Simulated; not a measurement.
Molecular dynamics, with input and output: GdNi2B2C (part 1 of 7)

System: GdNi2B2C (disordered cell, 18 atoms in the cell).
Method: DFT PBEsol, scalar-relativistic, plane waves, PAW, spin-polarised.

The structure derives from a Materials Project entry. It belongs to a series of runs on one base structure; here: quench, thermostat set-point from 2760 to 300 K. Figures and captions count atoms from 1; the log counts them from 0 in places.

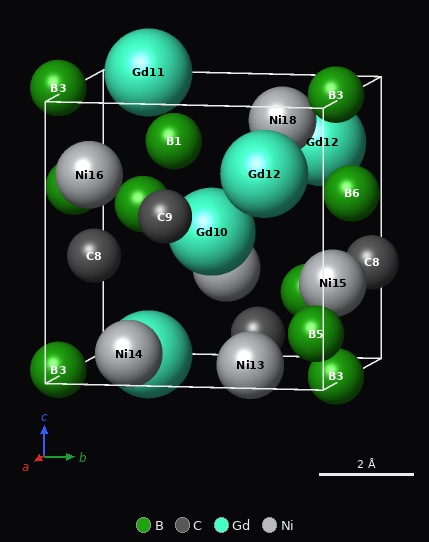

Fig. 1: The structure as given in the input (spheres-only view of the cell of the calculation, seen slightly off an axis; atoms are numbered from 1 in the order of the input). An atom can appear more than once, as a periodic image.

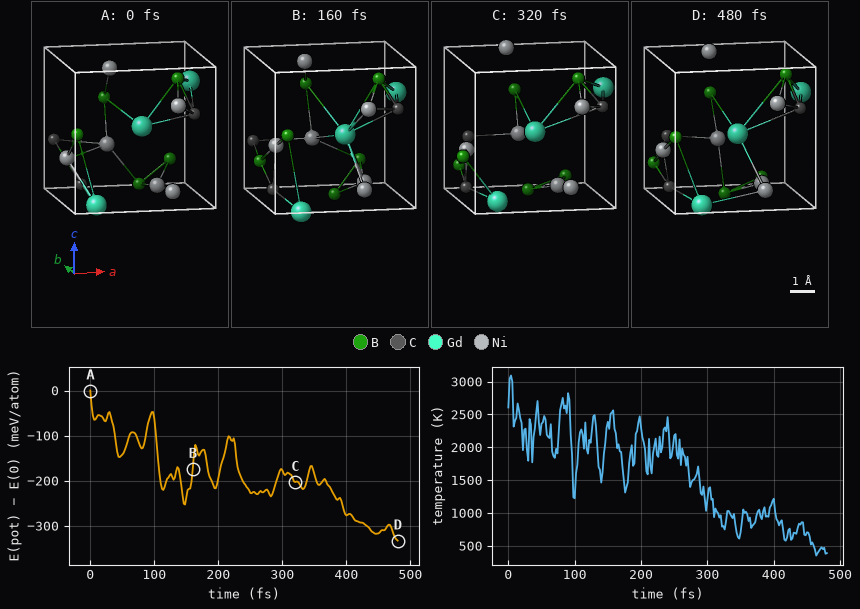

Fig. 2: Frames of the molecular dynamics (ball-and-stick, simulation cell, seen slightly off an axis) above the curves, on which the letters mark them. The trajectory kept here has 241 frames over 480 fs. The temperature starts at 2607 K, ranges from 352 to 3093 K and averages 1050 K over the second half. The potential energy ends 332.5 meV/atom below its first value. With the common drift removed, the root-mean-square displacement is 0.54 Å, and Ni18 has moved furthest (0.91 Å).

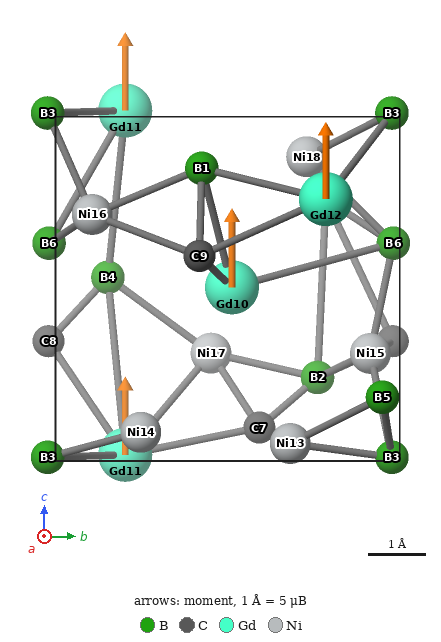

Fig. 3: Magnetic moments of the sites as orange arrows (ball-and-stick view of the cell of the calculation, along the a axis; atoms are numbered from 1 in the order of the input); small moments hardly show. The run is collinear, so the axis drawn is arbitrary. Site moments: Gd10 (6.95 μB); Gd11 (6.88 μB); Gd12 (6.79 μB); Ni16 (0.11 μB); Ni17 (0.10 μB); Ni18 (0.09 μB); Ni15 (0.07 μB), among others. They are counted near the atoms and needn't add up to the moment of the cell.

The input that produced these results follows, with the program's output.

### Input file
```yaml
crystal:
  lattice:
    - [6.0433111157, 0.0, 0.0]
    - [0.0, 6.0433111157, 0.0]
    - [0.0, 0.0, 6.0433111157]
  atoms:
    - { symbol: B, position: [0.8225101889, 0.4251753572, 0.8503249132] }
    - { symbol: B, position: [0.1009067293, 0.7612402765, 0.2427358275] }
    - { symbol: B, position: [0.6690976423, 0.9773002016, 0.010905669] }
    - { symbol: B, position: [0.0482315383, 0.1523974874, 0.5335843121] }
    - { symbol: B, position: [0.882428313, 0.9499050318, 0.1854030256] }
    - { symbol: B, position: [0.4215538052, 0.9814756196, 0.6328611467] }
    - { symbol: C, position: [0.1720821033, 0.592289454, 0.097353464] }
    - { symbol: C, position: [0.063060582, 0.9798163368, 0.3480760315] }
    - { symbol: C, position: [0.9412167854, 0.4182805184, 0.5957160862] }
    - { symbol: Gd, position: [0.5878905681, 0.5126753516, 0.5045001763], spin: 7.51 }
    - { symbol: Gd, position: [0.1961253391, 0.2028115318, 0.0181421711], spin: 7.51 }
    - { symbol: Gd, position: [0.9870976145, 0.7853463757, 0.7608105288], spin: 7.51 }
    - { symbol: Ni, position: [0.7329329743, 0.6819853838, 0.0510023917] }
    - { symbol: Ni, position: [0.7493122254, 0.2477835824, 0.0835955787] }
    - { symbol: Ni, position: [0.4273317618, 0.9148910745, 0.3125379795] }
    - { symbol: Ni, position: [0.7577276744, 0.1068357133, 0.7161679312] }
    - { symbol: Ni, position: [0.0403215248, 0.4518906737, 0.3134482739] }
    - { symbol: Ni, position: [0.4055406502, 0.7296494292, 0.8840226374] }
basis:
  ecutwfc: 420
kpoints:
  mp_grid: { grid: [1, 1, 1] }
hamiltonian:
  xc: pbesol
scf:
  occupations: { method: gaussian, width: 0.1 }
  lower_state_search: "off"
  convergence: { dr2_threshold: 1.0e-06 }
output:
  forces: true
  stress: true
  eigenvalues: true
  populations: true
magnetization:
  spin_polarized: true
md:
  timestep: 2.0
  n_steps: 240
  ensemble: nvt_langevin
  friction: 0.04
  temperature: 2760
  initial_velocities: maxwell_boltzmann
  seed: 163708
  temperature_schedule: [{ n_steps: 240, end_temperature: 300 }]
```

Launched with:
```bash
dft run input.yaml --threads 8 --pin off --max-ram 14336MiB --backend cpu --events-out ev --progress --plain --runs-dir out
```

### The program's output
```
Warning: md: disabling space-group detection — thermal motion breaks the input geometry's symmetry, so no spatial operation reduces the k-mesh or symmetrises the density; time reversal is kept, so that k and −k are solved as one point where they differ and the mesh holds both, and exact exchange and, on two spinor components, a DFT+U term hold to it where the run has them: on two components no moment then forms, and a state that bears one, which a typed moment (crystal.atoms[].spin; refused beside efield: under a hybrid functional) reaches, can lie lower, under hf by electronvolts; crystal.symmetry.detect: false (a key that needs symmetry detection or time reversal refuses this as the deck is read) with time_reversal: false beside it drops time reversal too
Warning: scf.convergence.dr2_threshold = 1e-6 eV is looser than this run's default, which is 1e-7 eV or tighter. The error in the forces grows as the threshold's square root, so leave the key out unless less accurate forces are enough
Warning: output.stress: scf.convergence.dr2_threshold = 1e-6 eV is looser than the 1.8e-9 eV advised for a printed stress (1e-10 eV for each atom of the cell: 18). What an SCF threshold leaves in a stress goes as its square root, and in the free energy as the threshold itself, and one threshold admits the most on a small cell: of the crystals measured, under no hybrid functional and no lock of the moments, on runs that ended without the residual-converged pass, on stresses that held no estimate of that error, the worst erred by over 100 MPa in a component at 1e-7 eV an atom and by under 5 at 1e-10. Set scf.convergence.dr2_threshold to 1.8e-9 eV or tighter. The threshold is an SCF's pass mark: one that does not reach it within its budget of iterations ends unconverged, or closes short of it on a stop that the run arms, and scf.convergence.dr2_threshold's page says what that costs each kind of run
Gd: projections on atomic orbitals take those of the free atom [Kr 4d10] 4f7 5s2 5p6 5d1 6s2, of charge +0.00 (hamiltonian.pseudopotentials.projection_atoms); the dataset's partial waves leave at most 2.5e-4 of an orbital's norm unspanned inside its sphere
Engine: dft, aarch64-unknown-linux-gnu
Pseudopotentials: kind: paw
Pseudopotential: B, paw, valence charge 3, recommended cutoff 420 eV (normal), B.paw
Pseudopotential: C, paw, valence charge 4, recommended cutoff 420 eV (normal), C.paw
Pseudopotential: Gd, paw, valence charge 18, recommended cutoff 420 eV (normal), Gd.paw
Pseudopotential: Ni, paw, valence charge 18, recommended cutoff 420 eV (normal), Ni.paw
Functional definition: PBEsol
  exchange = pbesol_x
  correlation = pbesol_c
Crystal: 18 atoms, lattice volume = 220.711 Å³
Basis set: ecut = 420 eV, 4337 PW (Γ), exchange–correlation on 90×90×90 points (8 copies of the dense FFT grid, shifted against one another)
Bands: 129, of which v1, the nominal top of the filled ones, is band 96 counted from 1 (95 counted from 0)
Symmetry: 1 space group operations
k-points: 1
Non-local potential: B, projectors of the file, l = 0: 2, l = 1: 2, l = 2: 1
Non-local potential: C, projectors of the file, l = 0: 2, l = 1: 2, l = 2: 1
Non-local potential: Gd, projectors of the file, l = 0: 3, l = 1: 2, l = 2: 2, l = 3: 3
Non-local potential: Ni, projectors of the file, l = 0: 3, l = 1: 2, l = 2: 3, l = 3: 1
PAW form: soft (Blöchl's): semilocal exchange-correlation on the pseudo side does not see the compensation charge
PAW frozen core: B, regenerated for the run's functional, and the local potential with it (the file was generated under x = pbe(κ = 0.804, μ = 0.2195149727645171), c = pbe(β = 0.06672455060314922))
PAW frozen core: C, regenerated for the run's functional, and the local potential with it (the file was generated under x = pbe(κ = 0.804, μ = 0.2195149727645171), c = pbe(β = 0.06672455060314922))
PAW frozen core: Gd, regenerated for the run's functional, and the local potential with it (the file was generated under x = pbe(κ = 0.804, μ = 0.2195149727645171), c = pbe(β = 0.06672455060314922))
PAW frozen core: Ni, regenerated for the run's functional, and the local potential with it (the file was generated under x = pbe(κ = 0.804, μ = 0.2195149727645171), c = pbe(β = 0.06672455060314922))
PAW one-centre angular grid: B, 110 points (default); XC on 64 Gauss nodes
PAW one-centre angular grid: C, 110 points (default); XC on 64 Gauss nodes
PAW one-centre angular grid: Gd, 590 points (default); XC on 64 Gauss nodes
PAW one-centre angular grid: Ni, 590 points (default); XC on 64 Gauss nodes
Initial density: superposition of atomic densities (chi_scale 0.1, normalization cell, long waves kept (reshape's long-wave potential 0.05 eV rms))
Starting moments: Σ|m| = 22.53 μB on 3 of 18 sites
Initial wavefunctions: pseudopotential atomic-orbital guess
Functional: x = pbesol(κ = 0.804, μ = 0.12345679012345678), c = pbesol(β = 0.046)
```

Timing: the PBEsol dynamics run behind this (18 atoms in its input) took 7.1 min of wall time on 8 threads of Arm Neoverse V1, with a peak memory of 0.64 GiB. The host was shared, and the program was a development build.
